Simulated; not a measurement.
**Geometry relaxation of C$_{8}$F (part 1 of 4)**

System: C$_{8}$F (slab, 9 atoms in the cell).
Method: DFT PBEsol, scalar-relativistic, plane waves, PAW, spin-polarised.

The structure derives from an entry of the Crystallography Open Database. The input holds or restrains some coordinates. Forces given for the steps count only the free coordinates. It belongs to a series of runs on one base structure; here: F put at a top C site. Figures and captions count atoms from 1; the log counts them from 0 in places.

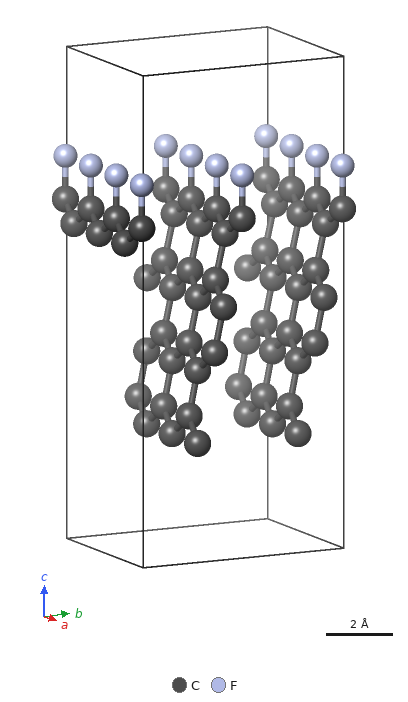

*The input geometry (ball-and-stick view of the 3 × 2 repeat of the cell, with the vacuum cut short, seen slightly off an axis). An atom can appear more than once, as a periodic image.*

Near neighbours in the periodic cell (some may lie outside the picture): C has 2 C at 1.42 Å; C has 3 C at 1.38 to 1.47 Å; C has 2 C at 1.38 Å and 1 F at 1.34 Å; F has 1 C at 1.34 Å.

### Summary

| quantity | value |
| --- | --- |
| outcome | converged under the restraints of the input |
| electrons treated | 39 |
| free energy | −2769.5132 eV |
| work function, top face | 5.34 eV |
| work function, bottom face | 4.87 eV |
| Fermi energy | −1.021 eV |
| gap on the k-point mesh | 0.26 eV |
| net moment of the cell | 1.00 μB |
| integrated absolute moment | 1.80 μB |
| final volume | 234.14 Å³ |
| work function (upper face) | 5.34 eV |
| largest force (length of the vector) at the end, held atoms and coordinates included | 3.320 eV/Å |
| hardware | 2 threads of AMD EPYC (Zen 3), 192 GiB of memory available, shared host |
| wall time | 4 min (CPU time 7.8 min) |
| peak memory | 0.86 GiB |

### Notes

The program warns: the structure was made exactly symmetric; the k-point mesh lowers the symmetry that the run can use; the exchange-correlation potential is rough where the density is thin.

### The input
```yaml
crystal:
  lattice:
    - [2.4589102509, 0.0, 0.0]
    - [-1.2294551255, 3.6674497121, 0.0]
    - [0.0, 0.0, 25.963927474]
  atoms:
    - { symbol: C, position: [0.7967867864, 0.5935735729, 0.3273772817] }
    - { symbol: C, position: [0.3155952838, 0.6311905677, 0.3541949105] }
    - { symbol: C, position: [0.3529778216, 0.7059556433, 0.4078432348] }
    - { symbol: C, position: [0.871786319, 0.7435726381, 0.4346608636] }
    - { symbol: C, position: [0.9114590338, 0.8229167053, 0.4887087062] }
    - { symbol: C, position: [0.4314731766, 0.8629454723, 0.5149167972] }
    - { symbol: C, position: [0.4746414833, 0.9492813803, 0.5702536715] }
    - { symbol: C, position: [0.993793802, 0.9875858377, 0.5935049339] }
    - { symbol: F, position: [0.993793802, 0.9875858377, 0.6451149995], spin: 1.0 }
basis:
  ecutwfc: 420
kpoints:
  mp_grid: { grid: [12, 8, 1] }
hamiltonian:
  xc: pbesol
scf:
  occupations: { method: gaussian, width: 0.05 }
output:
  forces: true
  eigenvalues: true
  populations: true
  write_density: true
  write_potential: true
  elf: true
  volumetric_format: npy
magnetization:
  spin_polarized: true
relax:
  adjacent_minimum: "off"
  f_tol: 0.03
  max_steps: 70
  constraints: [{ sites: [0, 1, 2, 3] }]
efield:
  axis: 3
  dipole_correction: true
  ramp_width: 0.04
```

Command:
```bash
dft run input.yaml --threads 2 --pin off --max-ram 5120MiB --backend cpu --events-out ev --progress --plain --runs-dir out
```

### Log
```
Warning: the atoms were moved onto the symmetric positions of the space group found under crystal.symmetry.tolerance 1.0e-5 (fractional; no operation is sought that the atoms, as they stand in a round, miss by more than twice it, and no atom is moved by as much as it), and the run uses the moved positions. Before a round's move an operation carried an atom to 2.33e-6 Å from where it should land, the largest such distance. Atom 7 (counting from 0) moved farthest, by 2.17e-6 Å; the longest move in fractions of the cell, of whichever atom, is 0.08 of the tolerance, in 1 round. To run the atoms as typed, lower crystal.symmetry.tolerance until the operations that they miss are no longer found, or set crystal.symmetry.detect: false (a key that needs symmetry detection or time reversal refuses this as the deck is read). The positions used, in the order of the run's atom list: position: [0.79678678645, 0.5935735729, 0.3273772817]; position: [0.3155952838500001, 0.6311905677, 0.3541949105]; position: [0.3529778216500001, 0.7059556433, 0.4078432348]; position: [0.87178631905, 0.7435726381, 0.4346608636]; position: [0.9114583526500001, 0.8229167053, 0.4887087062]; position: [0.43147273615000004, 0.8629454723, 0.5149167972]; position: [0.47464069015000004, 0.9492813803, 0.5702536715]; position: [0.99379291885, 0.9875858377, 0.5935049339]; position: [0.99379291885, 0.9875858377, 0.6451149995]; The lattice was moved too: crystal.lattice keeps the space group found at crystal.symmetry.tolerance 1.0e-5 only nearly: the operation that it misses by the most changes a squared length by the fraction 2.73e-11. The run uses the lattice that is a stretch of the typed one, with no rotation, onto the one that keeps every operation to a double's rounding (on a very oblique basis the stretch itself rounds by more); the deck's lattice vector that moved farthest moved by 2.64e-11 Å. To run the lattice as typed, set crystal.symmetry.detect: false, as for the atoms. crystal.lattice made exact, in Å and degrees: [[2.4589102509, 1.6761676262790676e-11, 0.0], [-1.229455125475, 3.667449712091619, 0.0], [0.0, 0.0, 25.963927474]]. Pasted over the deck's crystal.lattice, beside positions in fractional coordinates, it runs the same cell (given as lengths and angles, that cell in the form's own orientation, a rigid turn of the misfit's size from the one run here, for which a checkpoint.post_process_only pass over this run's state can be refused: where this run relaxes nothing, give such a pass this deck's own crystal.lattice, as typed; behind a relaxation, as crystal.lattice, the state's own cell, identity.cell in its checkpoint.json), and a matrix so pasted ends this notice, except on a very skew basis of the lattice, where the rounding of the pasted numbers themselves can read as a misfit: the cell is then moved again, and that move is told again. The lattice as run is in this notice's lattice.as_run_ang field (Run.prep()["deck_notices"] in Python, the deck_notice line of an events file, deck_notices of dft run --dry-run=json, or deck_notices in record.json in the deck's checkpoint.write directory).
Warning: crystal.symmetry: narrowed to the stabiliser of the k-point mesh — unitary ops 2 → 1; excluded 1 operation that carries a point of the 12×8×1 mesh (shift [0, 0, 0]) off the mesh (the run samples exactly the mesh kpoints.mp_grid names, as under crystal.symmetry.detect: false, and its converged state has the mesh's symmetry, not the crystal's; ε∞, the Born charges and the force constants of a linear response (`dielectric:` by the response, `phonons.method: dfpt`) are averaged over those of the crystal's operations that the state keeps within a tolerance, where `mesh_tensors`, `unaveraged_element` or `gamma_mean_max_change_ev_ang2` stands beside them; a row that `dielectric.field_direction` solves alone is averaged likewise, with nothing beside; a Γ-centred mesh of equal divisions is mapped onto itself by every operation and keeps the whole group, as does a half-shifted one under kpoints.further_shifts: images)
Engine: dft, x86_64-unknown-linux-gnu
Pseudopotentials: kind: paw
Pseudopotential: C, paw, valence charge 4, recommended cutoff 420 eV (normal), C.paw
Pseudopotential: F, paw, valence charge 7, recommended cutoff 420 eV (normal), F.paw
Functional definition: PBEsol
  exchange = pbesol_x
  correlation = pbesol_c
Crystal: 9 atoms, lattice volume = 234.141 Å³
Basis set: ecut = 420 eV, 4587 PW (Γ), exchange–correlation on 36×54×360 points (8 copies of the dense FFT grid, shifted against one another)
Bands: 29, of which v1, the nominal top of the filled ones, is band 20 counted from 1 (19 counted from 0)
Symmetry: 1 space group operations
k-points: 50 of 96 (time reversal used)
Non-local potential: C, projectors of the file, l = 0: 2, l = 1: 2, l = 2: 1
Non-local potential: F, projectors of the file, l = 0: 2, l = 1: 2, l = 2: 1
PAW form: soft (Blöchl's): semilocal exchange-correlation on the pseudo side does not see the compensation charge
PAW frozen core: C, regenerated for the run's functional, and the local potential with it (the file was generated under x = pbe(κ = 0.804, μ = 0.2195149727645171), c = pbe(β = 0.06672455060314922))
PAW frozen core: F, regenerated for the run's functional, and the local potential with it (the file was generated under x = pbe(κ = 0.804, μ = 0.2195149727645171), c = pbe(β = 0.06672455060314922))
PAW one-centre angular grid: C, 110 points (default); XC on 64 Gauss nodes
PAW one-centre angular grid: F, 110 points (default); XC on 64 Gauss nodes
Initial density: superposition of atomic densities (neutral atoms: chi_scale 0, normalization atom)
Starting moments: Σ|m| = 1 μB on 1 of 9 sites
Initial wavefunctions: pseudopotential atomic-orbital guess
Functional: x = pbesol(κ = 0.804, μ = 0.12345679012345678), c = pbesol(β = 0.046)
```
